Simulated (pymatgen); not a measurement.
# X-ray and neutron powder patterns of LiCNO

LiCNO in the trigonal space group R3m; a = 3.288 Å and c = 14.286 Å (computed by DFT). Both patterns were computed from this one structure by kinematic theory, for Cu Kα₁ radiation (1.5406 Å) and neutrons of 1.909 Å (nuclear scattering alone). The axis Q = 4π sin θ/λ doesn’t depend on the wavelength, so lines of the same planes stand at the same place.

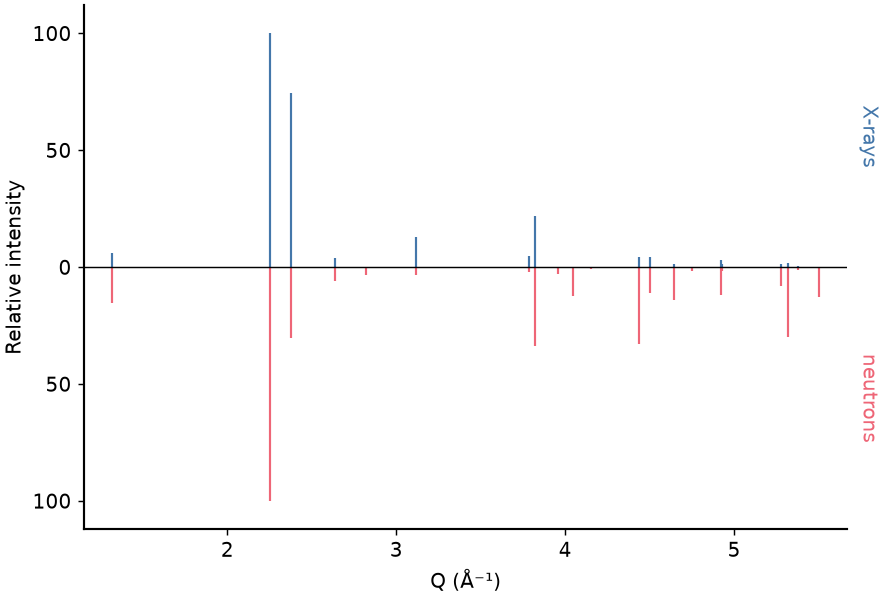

(101), at d = 2.792 Å, is the strongest line with both in the range shown. (021) goes from 4 % with X-rays to 33 % with neutrons. (012) goes from 74 % with X-rays to 30 % with neutrons. X-rays scatter from electrons, so O with 8 of them outweighs Li with 3, and the atoms' scattering falls off towards high Q. Neutrons scatter from nuclei, without such a fall-off, and with scattering lengths that have nothing to do with the number of electrons: 5.8 fm for O, 9.4 fm for N, 6.6 fm for C and −1.9 fm for Li. The negative sign of Li means a phase opposite to that of the other nuclei. The X-ray pattern was computed with B factors of 1.5 to 2.3 Å², the neutron pattern with the atoms at rest. Both patterns are scaled to their strongest line in the range shown; lines under about 0.5 % are missing. The run says nothing on whether this crystal structure is the stable one.

What the underlying runs cost (pymatgen, LiCNO), all on 1 thread of Arm Neoverse V1, shared host:

| run | wall time |
| --- | --- |
| X-ray powder pattern | 1.4 s |
| neutron powder pattern | 1.5 s |
